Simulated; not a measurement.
# BiAsS: from a guess to a relaxed structure, part 2 of 2

The task: take a trial cell of BiAsS to zero force and stress.

DFT PBE, scalar-relativistic, plane waves, PAW.

## Step 4: Second relaxation, mesh chosen anew

Contents of input.yaml:

```yaml
crystal:
  lattice:
    - [4.713489908, 0.0, 0.0]
    - [-2.356744954, 4.0820020008, 0.0]
    - [0.0, 0.0, 3.5243068435]
  atoms:
    - { symbol: Bi, position: [0.0, 0.0, 0.0] }
    - { symbol: As, position: [0.3333333333, 0.6666666667, 0.5] }
    - { symbol: S, position: [0.6666666667, 0.3333333333, 0.5] }
basis:
  ecutwfc: 420
kpoints:
  mp_grid: { grid: [12, 12, 14] }
hamiltonian:
  xc: pbe
scf:
  occupations: { method: gaussian, width: 0.1 }
output:
  forces: true
  stress: true
  eigenvalues: true
  write_density: true
  write_potential: true
  elf: true
  volumetric_format: npy
relax:
  adjacent_minimum: "off"
  f_tol: 0.01
  max_steps: 80
  cell: { stress_tol: 0.05 }
```

The run is started by

```bash
$ dft run input.yaml --threads 1 --pin off --max-ram 2560MiB --backend cpu --events-out ev --progress --plain --runs-dir out
```

Output (excerpt; [...] marks lines left out):

```text
Warning: RAYON_NUM_THREADS=1 ignored (pool sized by the plan → 1); use --threads N
[...]
Pseudopotentials: kind: paw
Pseudopotential: Bi, paw, valence charge 15, recommended cutoff 420 eV (normal), Bi.paw
Pseudopotential: As, paw, valence charge 15, recommended cutoff 420 eV (normal), As.paw
Pseudopotential: S, paw, valence charge 6, recommended cutoff 420 eV (normal), S.paw
Functional definition: PBE
[...]
Crystal: 3 atoms, lattice volume = 67.809 Å³
Basis set: ecut = 420 eV, 1301 PW (Γ), exchange–correlation on 64×64×48 points (8 copies of the dense FFT grid, shifted against one another)
Bands: 22, of which v1, the nominal top of the filled ones, is band 18 counted from 1 (17 counted from 0)
Symmetry: 12 space group operations
Space group: P-6m2 (ITA 187), of the structure as read, at distance tolerance 4.1e-5 Å
k-points: 152 of 2016 (time reversal used)
[...]
  atom   2  As     0.00000000    -0.00000000    -0.00000000
  atom   3  S     -0.00000000    -0.00000000     0.00000000
[...]
--- Stress (GPa, compression-positive) ---
        0.000173       0.000000      -0.000000
        0.000000       0.000173       0.000000
       -0.000000       0.000000       0.001583
  P = ⅓ Tr σ = 0.0006 GPa (0.006 kbar)
--- Band table (eV; the first three rows and the last of 152) ---
[... band rows left out ...]
[...]
--- Relaxed structure (4 steps of the walk, 4 accepted, 1 SCFs on fresh bases) ---
  F+E_penalty+E_count = -18153.73252586 eV   max|allowed force component| = 5.628e-17 eV/Å   (the final SCF, on the basis selected at the relaxed cell)
  cell:  # Å, volume = 67.5625 Å³
    - [4.7381628278130234, 9.498213909554126e-33, 0.0]
    - [-2.3690814139065117, 4.103369376153192, 0.0]
    - [0.0, 0.0, 3.475000978512096]
  atoms:
    - { symbol: Bi, position: [3.6998898723579624e-36, 8.911969352328151e-35, 0.0] }
    - { symbol: As, position: [0.33333333333333326, 0.6666666666666665, 0.5000000000000001] }
    - { symbol: S, position: [0.6666666666666665, 0.33333333333333326, 0.5000000000000001] }
```

Wall time 38 s (1 thread of AMD EPYC 9R45 (Zen 5), shared host); peak memory 0.61 GiB.

Step by step:

```
step  E - E(step 1) (eV/cell)  largest force component (eV/Å)  pressure (GPa)  volume (Å³)
   1                   0.0000                          0.0000           -0.04        67.81
   2                  -0.0034                          0.0000            0.15        67.43
   3                  -0.0034                          0.0000           -0.10        67.66
   4                  -0.0035                          0.0000            0.00        67.56
   5                  -0.0035                          0.0000            0.00        67.56
```

Step 1 is the start. Step 5 repeats the geometry before it on a plane-wave basis chosen anew for that cell, so its energy need not be comparable with the rows above.

|  | before | after | change |
| --- | --- | --- | --- |
| a (Å) | 4.713 | 4.738 | +0.5 % |
| b (Å) | 4.713 | 4.738 | +0.5 % |
| c (Å) | 3.524 | 3.475 | -1.4 % |
| volume (Å³/atom) | 22.60 | 22.52 | -0.4 % |
| shortest distance (Å) | 2.721 | 2.736 | +0.5 % |
| space group (0.01 Å) | P-6m2 | P-6m2 | same |

Forces and stress were held to the start's 12 operations: a distortion of lower symmetry was not tested.

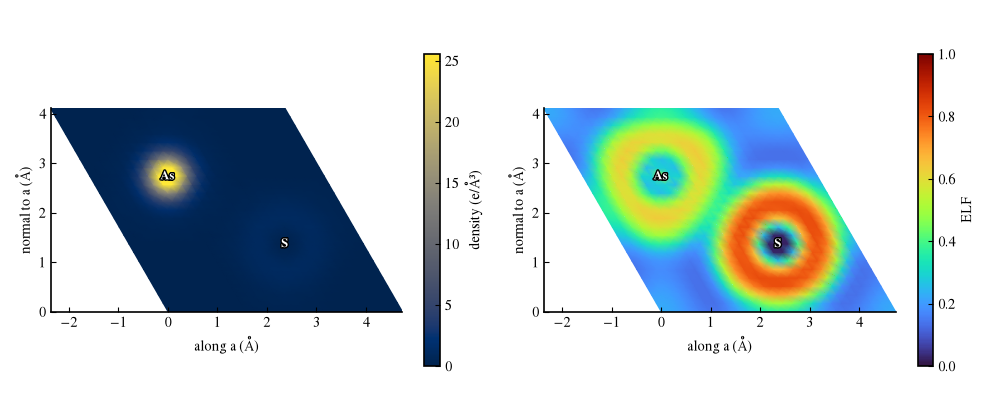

Density (left) and ELF (right) in a lattice plane of the grid's cell (edges 4.74 and 4.74 Å, at 0.500 of the third edge), which holds As and S. Only atoms in the plane are labelled; the density scale stops at 25.55 e/Å³. Both are smooth fields of the valence electrons: close to the nuclei they are not physical.

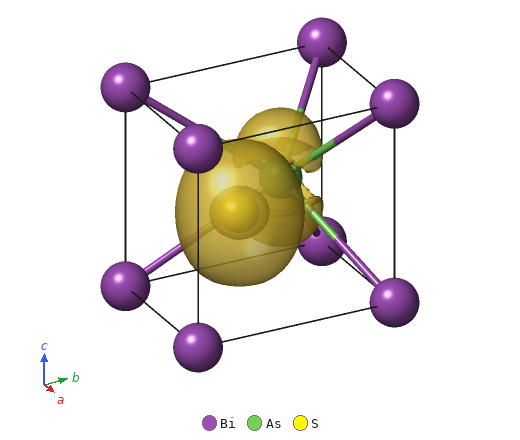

Surface of ELF = 0.64, drawn in one cell.

Outside the cores ELF peaks at 0.89 beside S, off the lines to its neighbours, 0.8 Å from S; 0.70 beside As, off the lines to its neighbours, 1.0 Å from As; 0.69 in the shell around As, 0.8 Å from As.

## Step 5: Changed: accuracy medium

Contents of input.yaml:

```yaml
crystal:
  lattice:
    - [4.7381628278, 0.0, 0.0]
    - [-2.3690814139, 4.1033693762, 0.0]
    - [0.0, 0.0, 3.4750009785]
  atoms:
    - { symbol: Bi, position: [0.0, 0.0, 0.0] }
    - { symbol: As, position: [0.3333333333, 0.6666666667, 0.5] }
    - { symbol: S, position: [0.6666666667, 0.3333333333, 0.5] }
basis:
  ecutwfc: 420
kpoints:
  mp_grid: { grid: [12, 12, 14] }
hamiltonian:
  xc: pbe
scf:
  occupations: { method: gaussian, width: 0.1 }
output:
  forces: true
  eigenvalues: true
  stress: true
accuracy: medium
```

The run is started by

```bash
$ dft run input.yaml --threads 1 --pin off --max-ram 2560MiB --backend cpu --events-out ev --progress --plain --runs-dir out
```

Output (excerpt; [...] marks lines left out):

```text
Warning: RAYON_NUM_THREADS=1 ignored (pool sized by the plan → 1); use --threads N
[...]
[... 5 set-up lines as earlier in the session ...]
[...]
Crystal: 3 atoms, lattice volume = 67.562 Å³
Basis set: ecut = 420 eV, 1289 PW (Γ), exchange–correlation on 64×64×48 points (8 copies of the dense FFT grid, shifted against one another)
Bands: 22, of which v1, the nominal top of the filled ones, is band 18 counted from 1 (17 counted from 0)
[... 2 set-up lines as earlier in the session ...]
k-points: 152 of 2016 (time reversal used)
[...]
SCF iter   1: F=—  HF=-18153.734382 eV  |F-HF|=—  |Δ(HF+E_count)|=         —  Δρ=2.89e-3  dr2=6.15e-3  ethr=1.77e-3  ⟨swp⟩=5.6  Hψ=14654  notcnv=0
[...]
SCF iter   7: F=-18153.732526 eV  HF=-18153.732526 eV  |F-HF|=1.64e-8  |Δ(HF+E_count)|=   7.60e-9  Δρ=5.63e-6  dr2=2.48e-8  ethr=2.78e-10  ⟨swp⟩=6.2  Hψ=15257  notcnv=0
[...]
SCF converged after 7 iterations
Free energy (F): -18153.732526 eV
[...]
E sigma→0 (E₀):  -18153.727293 eV
Entropy (-TS):   -0.010465 eV (-3.488 meV/atom)
Fermi energy:    10.911274 eV
[...]
--- Forces (eV/Å), atoms counted from 1 ---
  atom   1  Bi    -0.00000000    -0.00000000     0.00000000
  atom   2  As    -0.00000000     0.00000000     0.00000000
  atom   3  S     -0.00000000     0.00000000     0.00000000
[...]
--- Stress (GPa, compression-positive) ---
        0.000284      -0.000000       0.000000
        0.000000       0.000284       0.000000
        0.000000       0.000000       0.001593
  P = ⅓ Tr σ = 0.0007 GPa (0.007 kbar)
--- Band table (eV; the first three rows and the last of 152) ---
[... band rows left out ...]
[...]
```

Wall time 5.7 s (1 thread of AMD EPYC 9R45 (Zen 5), shared host); peak memory 0.57 GiB.

| run | ending | energy change | pressure (GPa) | gap (eV) | force (eV/Å) | cycles | time |
| --- | --- | --- | --- | --- | --- | --- | --- |
| step 4 | converged | 0 | 0.0 | 0.00 | 0.00 | - | 38 s |
| variant | converged | 0.0 meV/atom | 0.0 | 0.00 | 0.00 | 7 | 5.7 s |

The changed input (accuracy level) leaves the energy the same to the digits printed.

## Step 6: Results

The summary covers parts 1 to 2. Changes of volume or cell count from the first structure of part 1.

```
                              quantity                                                                       value
symmetry at the end (tolerance 0.05 Å)                                                 space group P-6m2 (No. 187)
                     conventional cell  a = 4.738 Å, b = 4.738 Å, c = 3.475 Å, α = 90.00°, β = 90.00°, γ = 120.00°
                                volume                                                               22.52 Å³/atom
              energy over the elements                                                               +0.34 eV/atom
                       gap on the mesh                                                                none (metal)
```

In words: The space group P-6m2 (No. 187) is kept, and the volume per atom shrinks by 7.6 % from the first guess. With a positive formation energy it can't be a ground state. No finished test with a distortion of lower symmetry is shown, so the end may be a saddle point. The runs treat Bi without spin-orbit coupling.
